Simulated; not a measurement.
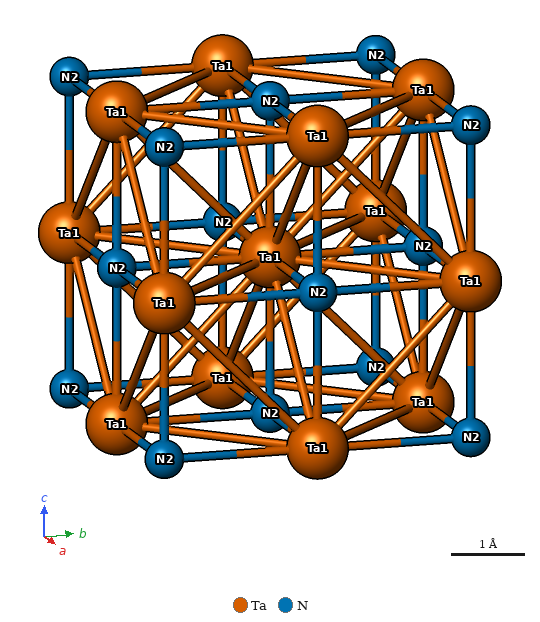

*The input geometry (ball-and-stick view of the cell 4 times as large as that of the calculation, set on its symmetry axes, seen slightly off an axis; atoms are numbered from 1 in the order of the input).*

Near neighbours in the crystal (not all of them lie inside the picture): Ta has 6 N at 2.20 Å and 12 Ta at 3.11 Å; N has 6 Ta at 2.20 Å.

**Run report: TaN, single-point calculation**

System: TaN (Fm-3m, 2 atoms in the cell).
Method: DFT, PBE, plane waves, PAW, no spin polarisation.

The structure derives from an entry of the Crystallography Open Database. Some settings of this run were made unusual or wrong on purpose. Figures and captions count atoms from 1; the log counts them from 0 in places.

Input:
```yaml
crystal:
  lattice:
    - [0.0, 2.1998866508, 2.1998866508]
    - [2.1998866508, 0.0, 2.1998866508]
    - [2.1998866508, 2.1998866508, 0.0]
  atoms:
    - { symbol: Ta, position: [0.5, 0.5, 0.5] }
    - { symbol: "N", position: [0.0, 0.0, 0.0] }
basis:
  ecutwfc: 420
kpoints:
  mp_grid: { grid: [16, 16, 16] }
hamiltonian:
  xc: pbe
scf:
  occupations: { method: fermi_dirac, width: 2.0 }
  max_iter: 100
output:
  forces: true
  eigenvalues: true
  stress: true
```

Command:
```bash
dft run input.yaml --threads 1 --pin off --max-ram 2560MiB --backend cpu --events-out ev --progress --plain --runs-dir out
```

The program's output:
```
band count auto-derived: 22 (N_el = 18.0; filled up to band 9; 13 by the electrons, moments and atoms)
Engine: dft, x86_64-unknown-linux-gnu
Pseudopotentials: kind: paw
Pseudopotential: Ta, paw, valence charge 13, recommended cutoff 420 eV (normal), Ta.paw
Pseudopotential: N, paw, valence charge 5, recommended cutoff 420 eV (normal), N.paw
Functional definition: PBE
  parameter kappa = 0.804
  parameter beta = 0.06672455060314922
  exchange = pbe_x(kappa = kappa, mu = beta*pi^2/3)
  correlation = pbe_c(beta = beta)
Crystal: 2 atoms, lattice volume = 21.293 Å³
Basis set: ecut = 420 eV, 411 PW (Γ), exchange–correlation on 48×48×48 points (8 copies of the dense FFT grid, shifted against one another)
Bands: 22, of which v1, the nominal top of the filled ones, is band 9 counted from 1 (8 counted from 0)
Symmetry: 48 space group operations
Space group: Fm-3m (ITA 225), of the structure as read, at distance tolerance 2.8e-5 Å
k-points: 145 of 4096
Non-local potential: Ta, projectors of the file, l = 0: 3, l = 1: 2, l = 2: 2, l = 3: 1
Non-local potential: N, projectors of the file, l = 0: 2, l = 1: 2, l = 2: 1
PAW form: soft (Blöchl's): semilocal exchange-correlation on the pseudo side does not see the compensation charge
PAW one-centre angular grid: Ta, 590 points (default); XC on 64 Gauss nodes
PAW one-centre angular grid: N, 110 points (default); XC on 64 Gauss nodes
Initial density: superposition of atomic densities (neutral atoms: chi_scale 0, normalization atom), corrected by the library's trained network
Initial wavefunctions: pseudopotential atomic-orbital guess
Functional: x = pbe(κ = 0.804, μ = 0.2195149727645171), c = pbe(β = 0.06672455060314922)
SCF iter   1: F=—  HF=-10323.565935 eV  |F-HF|=—  |Δ(HF+E_count)|=         —  Δρ=3.11e-2  dr2=2.81e-1  ethr=1.77e-3  ⟨swp⟩=5.0  Hψ=13537  notcnv=0
preconditioner: auto → none  [metal: Δε(μ)=0.011 eV  Ē_g=22.055 eV  σ=2.000 eV  W_gap=0.00  n_scr=8 (ndim 8)  ℏωp=25.4 eV  f_vac=0.000  D(μ)=0.85/eV (n_scr^D=8)  sad-step TF]
SCF iter   2: F=—  HF=-10323.522547 eV  |F-HF|=—  |Δ(HF+E_count)|=   4.34e-2  Δρ=2.29e-2  dr2=1.54e-1  ethr=1.56e-3  ⟨swp⟩=1.0  Hψ=4350  notcnv=0
SCF iter   3: F=—  HF=-10323.479761 eV  |F-HF|=—  |Δ(HF+E_count)|=   4.28e-2  Δρ=2.88e-3  dr2=2.19e-3  ethr=8.55e-4  ⟨swp⟩=1.0  Hψ=3190  notcnv=0
SCF iter   4: F=—  HF=-10323.478816 eV  |F-HF|=—  |Δ(HF+E_count)|=   9.45e-4  Δρ=3.70e-4  dr2=2.32e-5  ethr=1.21e-5  ⟨swp⟩=1.3  Hψ=3610  notcnv=0
SCF iter   5: F=—  HF=-10323.478814 eV  |F-HF|=—  |Δ(HF+E_count)|=   1.61e-6  Δρ=7.27e-5  dr2=1.32e-6  ethr=1.29e-7  ⟨swp⟩=2.4  Hψ=5167  notcnv=0
SCF iter   6: F=-10323.478814 eV  HF=-10323.478814 eV  |F-HF|=1.89e-8  |Δ(HF+E_count)|=   4.37e-7  Δρ=1.04e-5  dr2=2.43e-8  ethr=5.56e-10  ⟨swp⟩=6.0  Hψ=13617  notcnv=0
SCF 1 converged in 6 iterations: F = -10323.478814 eV  dr2 = 2.43e-8
  greatest PAW one-centre occupation: 0.999 electrons in one spin orbital (limit 2), on the Ta atom at site 0 (counted from 0), in its partial waves of l = 0
```

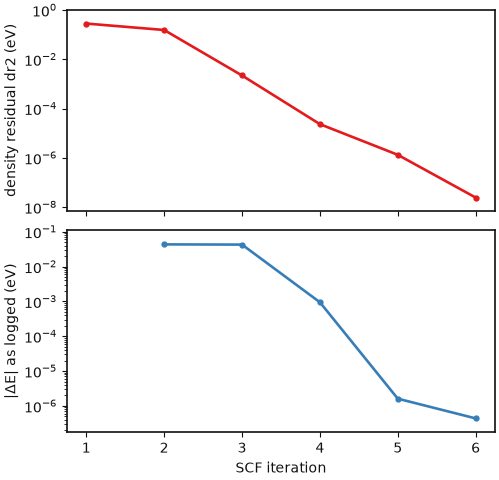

*Convergence of the self-consistent field: density residual dr2 and size of the energy change against the SCF iteration.*

The residual falls at every step.

```
SCF converged after 6 iterations
Free energy (F): -10323.478814 eV
Harris-Foulkes:  -10323.478814 eV  (|F-HF|=1.89e-8)
Internal energy: -10312.373741 eV  (E = F + TS)
E sigma→0 (E₀):  -10317.926277 eV
Entropy (-TS):   -11.105073 eV (-5552.537 meV/atom)
Fermi energy:    20.813759 eV
--- Per-component energies (eV) ---
  E_band       = -34.421194
  E_kinetic    = 509.984313
  E_local      = -592.427490  (includes V_loc(G=0)·N_el)
  E_nonlocal   = 61.802466
  E_hartree    = 201.414073
  E_xc         = -280.766379
  E_vxc        = -283.400610  (∫ρ·V_xc dr)
  E_paw        = -8525.034266  (= ΣΔE_a)
  E_vpaw       = -133.211675  (= ΣTr[D̂ρ^β])
  E_aug_tail   = 0.000149  (compensation charges beyond the density's cutoff)
  E_ewald      = -1687.346606
  E_smearing   = -11.105073  (= −TS)
  E_closure    = 0.000000  (closes the sum)
  Σ components = -10323.478814   (vs F -10323.478814, Δ=0.00e0)
--- Forces (eV/Å), atoms counted from 1 ---
  atom   1  Ta     0.00000000    -0.00000000    -0.00000000
  atom   2  N     -0.00000000    -0.00000000    -0.00000000
  max |Σ_I F_I| component: 3.84e-29 eV/Å
--- Stress (GPa, compression-positive) ---
       54.758060      -0.000000      -0.000000
       -0.000000      54.758060       0.000000
       -0.000000      -0.000000      54.758060
  P = ⅓ Tr σ = 54.7581 GPa (547.581 kbar)
--- Band table (eV; the first three rows and the last of 145) ---
  k-point 0: bands = ["-47.0709", "-13.4245", "-13.4245", "-13.4245", "2.6916", "17.6539", "17.6539", "17.6539", "19.8188", "19.8188", "19.8188", "22.0512", "22.0512", "23.1023", "30.8121", "45.9147", "45.9147", "45.9147", "47.6758", "47.6758", "47.6759", "51.8034"]
  k-point 1: bands = ["-47.0687", "-13.4617", "-13.4277", "-13.4277", "2.7860", "17.1935", "17.3550", "17.3550", "19.9679", "19.9679", "19.9972", "22.4111", "22.4111", "23.3886", "31.1116", "44.3585", "45.1535", "45.1535", "48.0227", "48.0227", "48.8148", "51.0613"]
  k-point 2: bands = ["-47.0624", "-13.5661", "-13.4370", "-13.4370", "3.0587", "16.2021", "16.7017", "16.7017", "20.2903", "20.3369", "20.3369", "23.3139", "23.3139", "24.1223", "31.9432", "42.1082", "43.5031", "43.5031", "48.4805", "48.4806", "49.7310", "50.1120"]
  k-point 144: bands = ["-46.9929", "-13.9558", "-13.9558", "-13.7498", "4.5659", "14.1493", "14.8469", "14.8469", "21.5928", "21.5928", "25.6476", "26.0230", "26.5040", "31.6239", "33.6429", "33.6429", "36.9027", "41.3866", "41.3866", "44.7145", "48.8396", "51.6350"]
```

Outcome:

```csv
quantity,value
outcome,converged
space group (tolerance 0.01 Å),Fm-3m (225)
electrons treated,18
free energy,−10323.4788 eV
Fermi energy,20.814 eV
gap on the k-point mesh,none (metallic)
pressure,54.76 GPa
largest force (length of the vector),under 0.001 eV/Å
hardware,"1 thread of Intel Xeon @ 2.50GHz (Skylake/Cascade Lake), 12 GiB of memory available, shared host"
wall time,3.4 s
peak memory,0.39 GiB
```

Diagnosis:

This input holds a deliberate fault: a smearing of electronvolts (`scf.occupations`). So wide a smearing fills empty bands and washes out gaps and moments. The program still converged, but the numbers can't be taken as results for the intended system.
